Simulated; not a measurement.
**HfSi (septet): trial inputs and their diagnosis**

3 inputs are run for HfSi (septet) as typed; the log has to tell whether the result can be used and what must change.

Computed with an electronic-structure code, Gaussian basis. Level: the settings change from run to run.

25 further runs of the same task are left out: 11 for a known fault of the program, 7 that didn't finish, 7 set aside as unsound or not needed. Runs told in other sessions of the task aren't counted.

### 1 The geometry

The geometry is a PBE0/def2-TZVP stationary point (not a proven minimum) of the parent state, kept for this charge and spin. No spin-orbit coupling is included. Elements past krypton take def2 core potentials.

2 atoms, charge 0, spin multiplicity 7.

Atoms are counted from 1 here; the program's logs count them from 0.

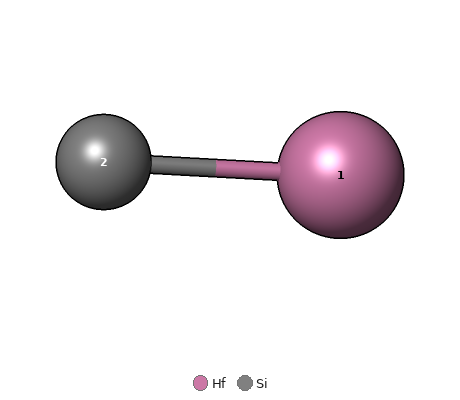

The structure; hafnium pink, silicon grey; atoms are numbered from 1 in the order of the file.

### 2 Input 1

Input file in.yaml:

```yaml
crystal:
  periodic: [false, false, false]
  atoms:
    - {symbol: Hf, position_ang: [0.000000, 0.000000, 0.000000]}
    - {symbol: Si, position_ang: [0.000000, 0.000000, 2.547000]}
basis:
  gaussian: {orbitals: def2-SVP, fitting: {mean_field: def2-universal-jkfit}}
magnetization: {spin_polarized: false, initial_magnetization: 7}
hamiltonian: {xc: {name: PBE0}}
correlation: {method: bccd, electrons: outside_noble_gas, diis_vectors: 4}
accuracy: high
```

Command:

```bash
$ dft run in.yaml --threads 1 --pin off --events-out ev --progress --plain --max-ram 2393MiB
```

What it wrote:

```text
Error: a molecule whose nuclei and cores have a total charge of 26 cannot have a net charge of 0 together with 7 unpaired electrons
```

It took 0.03 s on 1 thread of Arm Neoverse V1, shared host.

What is wrong: The run was refused. The number of unpaired electrons doesn't fit the electron count. Fix: make charge and initial_magnetization agree.

### 3 Input 2

Input file in.yaml:

```yaml
crystal:
  periodic: [false, false, false]
  atoms:
    - {symbol: Hf, position_ang: [0.000000, 0.000000, 0.000000]}
    - {symbol: Si, position_ang: [0.000000, 0.000000, 1.347872]}
basis:
  gaussian: {orbitals: def2-SVP}
magnetization: {spin_polarized: false, initial_magnetization: 6}
hamiltonian: {xc: hf}
output: {forces: true, orbitals: {seedname: orbitals}}
```

Same command.

What it wrote:

```text
Functional definition: HF
  name "HF"
  cite "Fock, Z. Phys. 61, 126 (1930) doi:10.1007/BF01340294"
  parent pbe
  exchange = exact_x
  correlation = 0
493 factors; integrals over basis functions are off by at most 6.6e-4 eV
mean field evaluation 1: about -9108.9379 eV, gradient 1.6e1 eV
mean field evaluation 2: about -9109.0663 eV, gradient 1.6e1 eV
mean field evaluation 4: about -9110.4411 eV, gradient 3.6e0 eV
mean field evaluation 8: about -9110.5259 eV, gradient 3.0e-1 eV
mean field evaluation 16: about -8987.8496 eV, gradient 3.8e2 eV
mean field evaluation 32: about -9110.5228 eV, gradient 4.9e-1 eV
mean field evaluation 64: about -9109.9910 eV, gradient 3.3e0 eV
mean field evaluation 96: about -9109.1447 eV, gradient 1.1e-1 eV
mean field evaluation 128: about -9100.8026 eV, gradient 2.2e1 eV
mean field -9110.52751803 eV, -334.8057109502 hartree, gradient 3.3e-5 eV, S^2 12.000000; 2 other end points of the search recorded, 0 dependent functions left out
the calculation of the forces begins
reference -9110.52751803 eV, -334.8057109502 hartree; 16, 10 occupied and 34, 40 virtual orbitals, 493 factors
Total energy: -9110.52751803 eV, -334.8057109502 hartree
Atom 0 at     0.000000     0.000000     0.000000 Å, force     0.000000    -0.000000  -126.051763 eV/Å
Atom 1 at     0.000000     0.000000     1.347872 Å, force    -0.000000     0.000000   126.051763 eV/Å
Dipole moment:    -0.000000     0.000000     0.514777 e Å
```

Run time: 1.3 s. Hardware: 1 thread of Arm Neoverse V1, shared host.

Diagnosis: The run converged, which proves nothing about the input. The coordinates are scaled by the bohr-ångström factor. The shortest distance is 1.35 Å, against 2.55 Å in the geometry of step 1. Its energy belongs to another geometry. Fix: restore the coordinates in ångström.

### 4 Input 3

Input file in.yaml:

```yaml
crystal:
  periodic: [false, false, false]
  atoms:
    - {symbol: Hf, position_ang: [0.000000, 0.000000, 0.000000]}
    - {symbol: Si, position_ang: [0.000000, 0.000000, 2.547000]}
basis:
  gaussian: {orbitals: def2-SVP, point_charges: [{charge: 0.50, position_ang: [3.049, 0.447, -0.418]}]}
magnetization: {spin_polarized: false, initial_magnetization: 6}
correlation: {method: fic_mrcisd_q, electrons: all, active_space: {window: {electrons: 40, orbitals: 30}}}
scf: {lower_state_search: full}
```

The command is unchanged.

What it wrote:

```text
Functional definition: HF
  name "HF"
  cite "Fock, Z. Phys. 61, 126 (1930) doi:10.1007/BF01340294"
  parent pbe
  exchange = exact_x
  correlation = 0
490 factors; integrals over basis functions are off by at most 1.0e-3 eV
mean field evaluation 1: about -9145.5504 eV, gradient 9.6e0 eV
mean field evaluation 2: about -9145.5664 eV, gradient 9.6e0 eV
mean field evaluation 4: about -9146.9633 eV, gradient 1.5e0 eV
mean field evaluation 8: about -9147.0980 eV, gradient 6.3e-1 eV
mean field evaluation 16: about -9147.2070 eV, gradient 7.9e-6 eV
mean field evaluation 32: about -9147.2061 eV, gradient 2.8e-1 eV
mean field evaluation 64: about -9147.2082 eV, gradient 3.4e-1 eV
mean field evaluation 96: about -9147.2091 eV, gradient 2.3e-1 eV
mean field evaluation 128: about -9147.1888 eV, gradient 4.5e-1 eV
mean field evaluation 160: about -9147.2070 eV, gradient 2.2e-3 eV
mean field evaluation 192: about -9122.9925 eV, gradient 4.3e2 eV
mean field evaluation 224: about -9147.0500 eV, gradient 7.0e-1 eV
mean field evaluation 256: about -9145.6041 eV, gradient 1.1e1 eV
mean field evaluation 288: about -9143.6251 eV, gradient 2.2e1 eV
mean field evaluation 320: about -9146.6760 eV, gradient 9.7e-1 eV
mean field evaluation 352: about -9147.1210 eV, gradient 1.2e-1 eV
mean field evaluation 384: about -9147.2069 eV, gradient 8.8e-2 eV
mean field evaluation 416: about -9147.2042 eV, gradient 1.8e-1 eV
mean field -9147.20699673 eV, -336.1536569304 hartree, gradient 2.0e-6 eV, S^2 12.000000; 21 other end points of the search recorded, 0 dependent functions left out
reference -9147.20699673 eV, -336.1536569304 hartree; 16, 10 occupied and 34, 40 virtual orbitals, 490 factors
Error: 40 electrons in 30 orbitals form no window around the highest filled level of the reference
```

Wall time 4.6 s (1 thread of Arm Neoverse V1, shared host).

Diagnosis: The run stopped with an error. The active window can't be built from these electrons and orbitals. Cure: choose counts that fit the spin, the electrons and the basis.

### 5 Summary

```csv
input,level,ended,cause,time
1,BCCD/def2-SVP,refused,the number of unpaired electrons doesn't fit the electron count,0.03 s
2,HF (ROHF)/def2-SVP,converged,the coordinates are scaled by the bohr-ångström factor,1.3 s
3,"MRCISD+Q(40,30)/def2-SVP",stopped by an error,the active window can't be built from these electrons and orbitals,4.6 s
```

1 refused, 1 converged, 1 stopped by an error. The input that converges on a wrong geometry or spin is the dangerous one: no error points at it, so geometry and ⟨S²⟩ have to be checked.
